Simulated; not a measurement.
# ZnH15C6N2Cl4O (P2_1/c) (116 atoms) under strain, part 3 of 3

How stiff is ZnH15C6N2Cl4O (P2_1/c) (116 atoms)?

Kohn-Sham DFT, PBE+D4, PAW (set soft_2), plane waves.

So far. Step 7 (Volume -6 %): The relaxation converged after 7 steps, 1.12 eV below its start, with a largest force component of 0.047 eV/Å. Step 7 (Volume -6 %): Volume -6 %: the energy stands 0.256 eV above that of the reference, at a pressure of 1.15 GPa.

## 8. Volume +6 %

The relaxed cell is scaled to another volume.

Input and log are left out; they have the form of those shown for this kind of step.

Elapsed: 2.4 min, on 4 threads of Arm Neoverse V2, shared host; peak memory 3.9 GiB; 9.1 min of CPU time.

The relaxation converged after 5 steps, 0.949 eV below its start, with a largest force component of 0.044 eV/Å.

Volume +6 %: the energy stands 0.185 eV above that of the reference, at a pressure of -0.757 GPa.

## 9. Volume -10 %

The relaxed cell is scaled to another volume.

Contents of input.yaml:

```yaml
crystal:
  lattice:
    - [6.307, 0.00061, 0.07369]
    - [0.00126, 13.2508, 0.00015]
    - [-0.07774, 0.00014, 13.49185]
  atoms:
    [... the 116 atom lines of step 4 ...]
kpoints:
  mp_grid: { grid: [2, 1, 1] }
hamiltonian:
  xc: pbe
  dispersion: d4
scf:
  occupations: { method: fermi_dirac, width: 0.05 }
output:
  forces: true
  eigenvalues: true
  stress: true
relax:
  f_tol: 0.05
  max_steps: 70
```

Command:

```sh
$ dft run input.yaml --threads 4 --pin off --max-ram 8192MiB --backend cpu --events-out ev --progress --plain --runs-dir out
```

Numbers of over 12 decimals in the logs are rounded to 6 here.

The log of the run:

```text
[...]
Crystal: 116 atoms, lattice volume = 1127.628 Å³
Basis set: ecut = 420 eV, 22061 PW (Γ), exchange–correlation on 90×180×192 points (8 copies of the dense FFT grid, shifted against one another)
Bands: 306, of which v1, the nominal top of the filled ones, is band 190 counted from 1 (189 counted from 0)
Symmetry: 1 space group operations
[...]
k-points: 2
[...]
SCF iter   1: F=—  HF=-42901.347883 eV  |F-HF|=—  |Δ(HF+E_count)|=         —  Δρ=7.21e-3  dr2=8.10e-1  ethr=1.77e-3  ⟨swp⟩=6.0  Hψ=2819  notcnv=0  defer=93
[...]
SCF iter   9: F=—  HF=-42901.125395 eV  |F-HF|=—  |Δ(HF+E_count)|=   4.49e-5  Δρ=9.25e-5  dr2=1.04e-4  ethr=1.72e-7  ⟨swp⟩=2.0  Hψ=656  notcnv=0  defer=219
SCF iter  10: F=-42901.125373 eV  HF=-42901.125387 eV  |F-HF|=1.41e-5  |Δ(HF+E_count)|=   7.91e-6  Δρ=3.96e-5  dr2=1.74e-5  ethr=1.64e-8  ⟨swp⟩=13.0  Hψ=3956  notcnv=0
SCF 1 converged in 10 iterations: F = -42901.125373 eV  dr2 = 1.74e-5
[...]
relax step   1: F+E_penalty+E_count = -42901.12537250 eV  Δ(F+E_penalty+E_count) = +0.000e0 eV  max|allowed force component| = 1.656e0 eV/Å  Δτ_max = 0.0000 Å  (10 SCF iters, dr2 threshold 6.25e-5 eV, accepted)
[...]
relax step   2: F+E_penalty+E_count = -42903.89277081 eV  Δ(F+E_penalty+E_count) = -2.767e0 eV  max|allowed force component| = 7.037e-1 eV/Å  Δτ_max = 0.1914 Å  (10 SCF iters, dr2 threshold 1.00e-4 eV, accepted)
[...]
relax step   3: F+E_penalty+E_count = -42904.25810375 eV  Δ(F+E_penalty+E_count) = -3.653e-1 eV  max|allowed force component| = 2.149e-1 eV/Å  Δτ_max = 0.1946 Å  (12 SCF iters, dr2 threshold 3.10e-5 eV, accepted)
relax step   4: F+E_penalty+E_count = -42904.39633597 eV  Δ(F+E_penalty+E_count) = -1.382e-1 eV  max|allowed force component| = 1.072e-1 eV/Å  Δτ_max = 0.1224 Å  (11 SCF iters, dr2 threshold 4.31e-6 eV, accepted)
relax step   5: F+E_penalty+E_count = -42904.40870012 eV  Δ(F+E_penalty+E_count) = -1.236e-2 eV  max|allowed force component| = 1.215e-1 eV/Å  Δτ_max = 0.0987 Å  (15 SCF iters, accepted)
relax step   6: F+E_penalty+E_count = -42904.39826435 eV  Δ(F+E_penalty+E_count) = +1.044e-2 eV  max|allowed force component| = 2.317e-1 eV/Å  Δτ_max = 0.0779 Å  (10 SCF iters, dr2 threshold 3.68e-6 eV, rejected (line search))
[...]
relax step   7: F+E_penalty+E_count = -42904.42485507 eV  Δ(F+E_penalty+E_count) = -1.615e-2 eV  max|allowed force component| = 3.299e-2 eV/Å  Δτ_max = 0.0380 Å  (14 SCF iters, accepted)
SCF converged after 14 iterations
Free energy (F): -42904.424855 eV
[...]
Internal energy: -42904.256900 eV  (E = F + TS)
E sigma→0 (E₀):  -42904.340877 eV
Entropy (-TS):   -0.167955 eV (-1.448 meV/atom)
Fermi energy:    2.358472 eV
[...]
Σ components = -42904.424855   (vs F -42904.424855, Δ=0.00e0)
--- Forces (eV/Å), atoms counted from 1 ---
  atom   1  Zn    -0.00796256    -0.00461689     0.00051082
  atom   2  Zn     0.00860414    -0.00503887     0.00047894
  atom   3  Zn     0.00821157     0.00578952    -0.00075518
  atom   4  Zn    -0.00774760     0.00380395     0.00052818
[...]
atom 116  O     -0.01759675     0.02889729     0.00143111
  max |Σ_I F_I| component: 3.34e-5 eV/Å
--- Stress (GPa, compression-positive) ---
        2.171351      -0.001492      -0.155932
       -0.001492       2.488628       0.000267
       -0.155930       0.000267       2.221084
  P = ⅓ Tr σ = 2.2937 GPa (22.937 kbar)
--- Band table (eV) ---
[...]
--- Relaxed structure (7 steps of the walk, 6 accepted, 0 SCFs on fresh bases) ---
  F+E_penalty+E_count = -42904.42485507 eV   max|allowed force component| = 3.299e-2 eV/Å
  atoms:
    - { symbol: Zn, position: [0.714635, 0.740016, 0.878451] }
    - { symbol: Zn, position: [0.284559, 0.240040, 0.621420] }
    - { symbol: Zn, position: [0.284523, 0.259227, 0.121304] }
    - { symbol: Zn, position: [0.714696, 0.759302, 0.378437] }
[...]
- { symbol: O, position: [0.200673, 0.900409, 0.666753] }
```

The job ended after 3 min (4 threads of Arm Neoverse V2, shared host; peak memory 3.4 GiB; 12 min of CPU time).

The relaxation converged after 7 steps, 3.30 eV below its start, with a largest force component of 0.033 eV/Å.

Volume -10 %: the energy stands 0.787 eV above that of the reference, at a pressure of 2.29 GPa.

## 10. Stretched by 1 % along x

The relaxed cell is strained along x alone, which gives the stiffness along x and its coupling to y and z.

input.yaml, the sections that differ from step 9:

```yaml
crystal:
  lattice:
    - [6.59776, 0.00063, 0.07632]
    - [0.00132, 13.72444, 0.00016]
    - [-0.08133, 0.00014, 13.97411]
  atoms:
    [... the 116 atom lines of step 4 ...]
# kpoints, hamiltonian, scf, output, relax: as in step 9
```

The log of the run:

```text
[...]
Crystal: 116 atoms, lattice volume = 1265.449 Å³
Basis set: ecut = 420 eV, 24709 PW (Γ), exchange–correlation on 90×192×192 points (8 copies of the dense FFT grid, shifted against one another)
Bands: 306, of which v1, the nominal top of the filled ones, is band 190 counted from 1 (189 counted from 0)
Symmetry: 1 space group operations
[...]
k-points: 2
[...]
SCF iter   1: F=—  HF=-42905.396075 eV  |F-HF|=—  |Δ(HF+E_count)|=         —  Δρ=8.37e-3  dr2=1.24e0  ethr=1.77e-3  ⟨swp⟩=6.0  Hψ=2773  notcnv=0  defer=88
[...]
SCF iter  11: F=-42905.142062 eV  HF=-42905.142082 eV  |F-HF|=2.00e-5  |Δ(HF+E_count)|=   1.03e-5  Δρ=4.76e-5  dr2=2.54e-5  ethr=1.64e-8  ⟨swp⟩=13.0  Hψ=3754  notcnv=0
SCF 1 converged in 11 iterations: F = -42905.142062 eV  dr2 = 2.54e-5
[...]
relax step   1: F+E_penalty+E_count = -42905.14206199 eV  Δ(F+E_penalty+E_count) = +0.000e0 eV  max|allowed force component| = 2.367e-1 eV/Å  Δτ_max = 0.0000 Å  (11 SCF iters, dr2 threshold 6.25e-5 eV, accepted)
[...]
relax step   2: F+E_penalty+E_count = -42905.19245866 eV  Δ(F+E_penalty+E_count) = -5.040e-2 eV  max|allowed force component| = 1.161e-1 eV/Å  Δτ_max = 0.0494 Å  (10 SCF iters, dr2 threshold 3.50e-6 eV, accepted)
[...]
relax step   3: F+E_penalty+E_count = -42905.19819023 eV  Δ(F+E_penalty+E_count) = -5.732e-3 eV  max|allowed force component| = 5.239e-2 eV/Å  Δτ_max = 0.0446 Å  (13 SCF iters, accepted)
[...]
relax step   4: F+E_penalty+E_count = -42905.20055473 eV  Δ(F+E_penalty+E_count) = -2.364e-3 eV  max|allowed force component| = 2.082e-2 eV/Å  Δτ_max = 0.0246 Å  (13 SCF iters, accepted)
SCF converged after 13 iterations
Free energy (F): -42905.200555 eV
[...]
Internal energy: -42905.010212 eV  (E = F + TS)
E sigma→0 (E₀):  -42905.105383 eV
Entropy (-TS):   -0.190343 eV (-1.641 meV/atom)
Fermi energy:    1.336383 eV
[...]
--- Forces (eV/Å), atoms counted from 1 ---
  atom   1  Zn     0.01837618     0.00125662     0.00181462
  atom   2  Zn    -0.01778731    -0.00039457     0.00015297
  atom   3  Zn    -0.01945197     0.00074085    -0.00131204
  atom   4  Zn     0.01860672    -0.00129298     0.00170544
  atom   5  H      0.00525486     0.00051598     0.00168782
  atom   6  H     -0.00455142     0.00054208    -0.00105739
  atom   7  H     -0.00415453     0.00008117    -0.00113753
  atom   8  H      0.00485429    -0.00016799     0.00139698
  atom   9  H      0.00441794    -0.00119939    -0.00292961
  atom  10  H     -0.00387592    -0.00058558     0.00251698
  atom  11  H     -0.00375073     0.00102971     0.00239585
  atom  12  H      0.00450413     0.00081238    -0.00300046
  atom  13  H     -0.00392577    -0.00173160     0.00242418
  atom  14  H      0.00435926    -0.00059477    -0.00314163
[...]
atom 115  O      0.01503932     0.01224001     0.01462280
  atom 116  O     -0.01304662     0.00905779    -0.01528690
  max |Σ_I F_I| component: 4.42e-5 eV/Å
--- Stress (GPa, compression-positive) ---
       -0.215738      -0.000765       0.008433
       -0.000765      -0.094960       0.000276
        0.008436       0.000276      -0.091778
  P = ⅓ Tr σ = -0.1342 GPa (-1.342 kbar)
--- Band table (eV) ---
[...]
--- Relaxed structure (4 steps of the walk, 4 accepted, 0 SCFs on fresh bases) ---
  F+E_penalty+E_count = -42905.20055473 eV   max|allowed force component| = 2.082e-2 eV/Å
  atoms:
    - { symbol: Zn, position: [0.708079, 0.742945, 0.879626] }
    - { symbol: Zn, position: [0.291081, 0.243052, 0.620301] }
    - { symbol: Zn, position: [0.291255, 0.256255, 0.120111] }
    - { symbol: Zn, position: [0.708414, 0.756408, 0.379518] }
[...]
- { symbol: O, position: [0.176995, 0.901179, 0.667512] }
```

The job ended after 1.9 min (4 threads; peak memory 3.8 GiB).

The relaxation converged after 4 steps, 0.0585 eV below its start, with a largest force component of 0.021 eV/Å.

Stretched by 1 % along x: the energy stands 0.0112 eV above that of the reference, at a pressure of -0.134 GPa.

## 11. Compressed by 1 % along x

The relaxed cell is strained along x alone, which gives the stiffness along x and its coupling to y and z.

input.yaml, the sections that differ from step 10:

```yaml
crystal:
  lattice:
    - [6.46712, 0.00063, 0.07632]
    - [0.0013, 13.72444, 0.00016]
    - [-0.07971, 0.00014, 13.97411]
  atoms:
    [... the 116 atom lines of step 4 ...]
# kpoints, hamiltonian, scf, output, relax: as in step 10
```

The log of the run:

```text
[...]
Crystal: 116 atoms, lattice volume = 1240.392 Å³
Basis set: ecut = 420 eV, 24265 PW (Γ), exchange–correlation on 90×192×192 points (8 copies of the dense FFT grid, shifted against one another)
Bands: 306, of which v1, the nominal top of the filled ones, is band 190 counted from 1 (189 counted from 0)
Symmetry: 1 space group operations
[...]
k-points: 2
[...]
SCF iter   1: F=—  HF=-42905.391885 eV  |F-HF|=—  |Δ(HF+E_count)|=         —  Δρ=8.18e-3  dr2=1.14e0  ethr=1.77e-3  ⟨swp⟩=6.0  Hψ=2806  notcnv=0  defer=87
[...]
SCF iter  11: F=-42905.146990 eV  HF=-42905.147007 eV  |F-HF|=1.74e-5  |Δ(HF+E_count)|=   9.18e-6  Δρ=4.40e-5  dr2=2.36e-5  ethr=1.64e-8  ⟨swp⟩=13.0  Hψ=3624  notcnv=0
SCF 1 converged in 11 iterations: F = -42905.146990 eV  dr2 = 2.36e-5
[...]
relax step   1: F+E_penalty+E_count = -42905.14698971 eV  Δ(F+E_penalty+E_count) = +0.000e0 eV  max|allowed force component| = 2.636e-1 eV/Å  Δτ_max = 0.0000 Å  (11 SCF iters, dr2 threshold 6.25e-5 eV, accepted)
[...]
relax step   2: F+E_penalty+E_count = -42905.19987613 eV  Δ(F+E_penalty+E_count) = -5.289e-2 eV  max|allowed force component| = 1.048e-1 eV/Å  Δτ_max = 0.0239 Å  (11 SCF iters, dr2 threshold 4.34e-6 eV, accepted)
[...]
relax step   3: F+E_penalty+E_count = -42905.20180618 eV  Δ(F+E_penalty+E_count) = -1.930e-3 eV  max|allowed force component| = 4.743e-2 eV/Å  Δτ_max = 0.0517 Å  (14 SCF iters, accepted)
SCF converged after 14 iterations
Free energy (F): -42905.201806 eV
[...]
Internal energy: -42905.008824 eV  (E = F + TS)
E sigma→0 (E₀):  -42905.105315 eV
Entropy (-TS):   -0.192982 eV (-1.664 meV/atom)
Fermi energy:    1.485670 eV
[...]
--- Forces (eV/Å), atoms counted from 1 ---
  atom   1  Zn    -0.01917249     0.01045311    -0.00723065
  atom   2  Zn     0.02442408     0.02074299     0.00036697
  atom   3  Zn     0.01907841    -0.01352957     0.00603819
  atom   4  Zn    -0.01678079    -0.00414207    -0.00283738
  atom   5  H     -0.00953064     0.00118440     0.00072638
  atom   6  H      0.00790389     0.00091295    -0.00267248
  atom   7  H      0.00447490    -0.00511824    -0.00439137
  atom   8  H     -0.00756351    -0.00315557     0.00169745
  atom   9  H     -0.00581071     0.00159821     0.00531457
  atom  10  H      0.00356540    -0.00109244    -0.00322527
  atom  11  H      0.00429180    -0.00030801    -0.00365667
  atom  12  H     -0.00616105     0.00069129     0.00489356
  atom  13  H      0.00614237     0.00253713    -0.00255404
  atom  14  H     -0.00664814    -0.00609589     0.00623610
[...]
atom 115  O     -0.02003177    -0.02518352    -0.01472665
  atom 116  O      0.01542709    -0.01538556     0.01849492
  max |Σ_I F_I| component: 6.54e-5 eV/Å
--- Stress (GPa, compression-positive) ---
        0.188351       0.001720       0.011661
        0.001720       0.116624      -0.000291
        0.011664      -0.000291       0.128967
  P = ⅓ Tr σ = 0.1446 GPa (1.446 kbar)
--- Band table (eV) ---
[...]
--- Relaxed structure (3 steps of the walk, 3 accepted, 0 SCFs on fresh bases) ---
  F+E_penalty+E_count = -42905.20180618 eV   max|allowed force component| = 4.743e-2 eV/Å
  atoms:
    - { symbol: Zn, position: [0.711813, 0.741592, 0.880328] }
    - { symbol: Zn, position: [0.284666, 0.240750, 0.619480] }
    - { symbol: Zn, position: [0.287885, 0.258130, 0.120340] }
    - { symbol: Zn, position: [0.710717, 0.757114, 0.380335] }
[...]
- { symbol: O, position: [0.182167, 0.901933, 0.667168] }
```

It took 87 s on 4 threads; peak memory 3.7 GiB.

The relaxation converged after 3 steps, 0.0548 eV below its start, with a largest force component of 0.047 eV/Å.

Compressed by 1 % along x: the energy stands 0.00995 eV above that of the reference, at a pressure of 0.145 GPa.

## 12. Sheared by 2 % in xy

A shear of the relaxed cell gives the modulus that volume changes can't reach.

input.yaml, the sections that differ from step 11:

```yaml
crystal:
  lattice:
    - [6.53245, 0.06595, 0.07632]
    - [0.13855, 13.72445, 0.00016]
    - [-0.08052, -0.00067, 13.97411]
  atoms:
    [... the 116 atom lines of step 4 ...]
# kpoints, hamiltonian, scf, output, relax: as in step 11
```

The log of the run:

```text
[...]
Crystal: 116 atoms, lattice volume = 1252.795 Å³
Basis set: ecut = 420 eV, 24471 PW (Γ), exchange–correlation on 90×192×192 points (8 copies of the dense FFT grid, shifted against one another)
Bands: 306, of which v1, the nominal top of the filled ones, is band 190 counted from 1 (189 counted from 0)
Symmetry: 1 space group operations
[...]
k-points: 2
[...]
SCF iter   1: F=—  HF=-42905.332230 eV  |F-HF|=—  |Δ(HF+E_count)|=         —  Δρ=8.45e-3  dr2=1.28e0  ethr=1.77e-3  ⟨swp⟩=6.0  Hψ=2754  notcnv=0  defer=77
[...]
SCF iter  10: F=—  HF=-42905.085704 eV  |F-HF|=—  |Δ(HF+E_count)|=   5.00e-5  Δρ=8.72e-5  dr2=9.25e-5  ethr=9.67e-8  ⟨swp⟩=2.0  Hψ=760  notcnv=0  defer=219
SCF iter  11: F=-42905.085666 eV  HF=-42905.085692 eV  |F-HF|=2.55e-5  |Δ(HF+E_count)|=   1.22e-5  Δρ=5.29e-5  dr2=3.50e-5  ethr=1.64e-8  ⟨swp⟩=13.5  Hψ=3814  notcnv=0
SCF 1 converged in 11 iterations: F = -42905.085666 eV  dr2 = 3.50e-5
[...]
relax step   1: F+E_penalty+E_count = -42905.08566625 eV  Δ(F+E_penalty+E_count) = +0.000e0 eV  max|allowed force component| = 3.897e-1 eV/Å  Δτ_max = 0.0000 Å  (11 SCF iters, dr2 threshold 6.25e-5 eV, accepted)
[...]
relax step   2: F+E_penalty+E_count = -42905.18737619 eV  Δ(F+E_penalty+E_count) = -1.017e-1 eV  max|allowed force component| = 2.054e-1 eV/Å  Δτ_max = 0.0419 Å  (11 SCF iters, dr2 threshold 9.49e-6 eV, accepted)
[...]
relax step   3: F+E_penalty+E_count = -42905.19411478 eV  Δ(F+E_penalty+E_count) = -6.739e-3 eV  max|allowed force component| = 7.342e-2 eV/Å  Δτ_max = 0.0709 Å  (11 SCF iters, dr2 threshold 2.64e-6 eV, accepted)
[...]
relax step   4: F+E_penalty+E_count = -42905.20123851 eV  Δ(F+E_penalty+E_count) = -7.124e-3 eV  max|allowed force component| = 3.755e-2 eV/Å  Δτ_max = 0.0490 Å  (14 SCF iters, accepted)
SCF converged after 14 iterations
Free energy (F): -42905.201239 eV
[...]
Internal energy: -42905.009113 eV  (E = F + TS)
E sigma→0 (E₀):  -42905.105176 eV
Entropy (-TS):   -0.192125 eV (-1.656 meV/atom)
Fermi energy:    1.417522 eV
[...]
Σ components = -42905.201239   (vs F -42905.201239, Δ=0.00e0)
--- Forces (eV/Å), atoms counted from 1 ---
  atom   1  Zn    -0.00526708    -0.00449385    -0.00201373
  atom   2  Zn    -0.01138754     0.00678330    -0.00078599
  atom   3  Zn     0.00461044     0.00595917     0.00154628
  atom   4  Zn     0.01376401    -0.00356460     0.00195314
[...]
atom 116  O      0.00538545    -0.00482079     0.01256082
  max |Σ_I F_I| component: 5.58e-5 eV/Å
--- Stress (GPa, compression-positive) ---
       -0.006925      -0.114262       0.013586
       -0.114262       0.033984       0.083296
        0.013588       0.083296       0.008223
  P = ⅓ Tr σ = 0.0118 GPa (0.118 kbar)
--- Band table (eV) ---
[...]
--- Relaxed structure (4 steps of the walk, 4 accepted, 0 SCFs on fresh bases) ---
  F+E_penalty+E_count = -42905.20123851 eV   max|allowed force component| = 3.755e-2 eV/Å
  atoms:
    - { symbol: Zn, position: [0.709763, 0.743041, 0.879548] }
    - { symbol: Zn, position: [0.288871, 0.242642, 0.619849] }
    - { symbol: Zn, position: [0.289702, 0.256248, 0.120371] }
    - { symbol: Zn, position: [0.709580, 0.756391, 0.380031] }
[...]
- { symbol: O, position: [0.182465, 0.901039, 0.666334] }
```

Run time: 1.9 min. Hardware: 4 threads; peak memory 3.7 GiB.

The relaxation converged after 4 steps, 0.116 eV below its start, with a largest force component of 0.038 eV/Å.

Sheared by 2 % in xy: the energy stands 0.0105 eV above that of the reference, at a pressure of 0.0118 GPa.

## 13. Pressure against volume

Atoms are relaxed at each volume, in the scaled cell.

| volume change (%) | volume (Å³/atom) | energy change (meV/atom) | pressure (GPa) | largest move on relaxing (Å) | bonds |
| --- | --- | --- | --- | --- | --- |
| -10 | 9.721 | 6.78 | 2.29 | 0.19 | 112 |
| -6 | 10.153 | 2.21 | 1.15 | 0.17 | 112 |
| -3 | 10.477 | 0.49 | 0.52 | 0.07 | 112 |
| +0 | 10.801 | 0.00 | 0.01 | - | 112 |
| +3 | 11.125 | 0.44 | -0.38 | 0.06 | 112 |
| +6 | 11.449 | 1.60 | -0.76 | 0.11 | 112 |

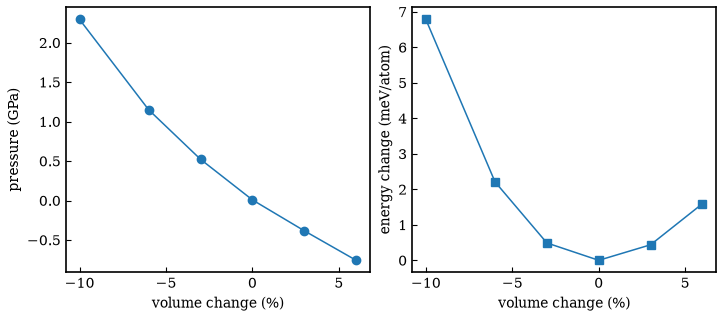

Pressure and energy against volume.

## 14. Uniaxial strain and shear

Stress (GPa, compression positive) less that of the relaxed cell, atoms relaxed:

| strain | xx | yy | zz | xy | energy change (meV/atom) |
| --- | --- | --- | --- | --- | --- |
| stretched by 1 % along x | -0.205 | -0.127 | -0.094 | 0.001 | 0.10 |
| compressed by 1 % along x | 0.199 | 0.085 | 0.126 | 0.003 | 0.09 |
| sheared by 2 % in xy | 0.003 | 0.002 | 0.006 | -0.113 | 0.09 |

## 15. What came out

The bulk modulus, from the slope of pressure against ln V over the three points nearest the relaxed volume, is 15.1 GPa; a quadratic over all points gives a pressure derivative of about 7.1. In the Cartesian axes of the cell, finite differences give C11 = 20.2, C12 = 10.6, C13 = 11.0 and C66 = 5.63 GPa (the shear of 2 % is the engineering strain, εxy = 0.01). The mean of C11, C12 and C13, which equals the bulk modulus in a cubic or isotropic solid, is 13.9 GPa: it agrees with the bulk modulus within 10 %.

**Limits.** Strains are finite and relaxations stop at the force tolerance of the input, which can leave moduli too stiff; they are those of a static cell at zero temperature. Volumes are changed with the cell's shape held, so in an anisotropic solid the modulus lies over the one under free hydrostatic load. The program notes that the SCF threshold of the relaxations is loose for the stress. Forces of over 1 eV/Å at the start, largest on N, show that the listed positions lie far from a minimum at this level.

The DFT runs together took 26 min of wall time.

[Logs are printed without paths, hosts, clocks, repeated set-up lines and the standing remarks that a program may print on its own settings, such as how far it seeks lower states.]

[Hosts, paths, dates, database ids (printed as entryN), source tags and the programs' standing remarks are cut or masked in the printed files.]
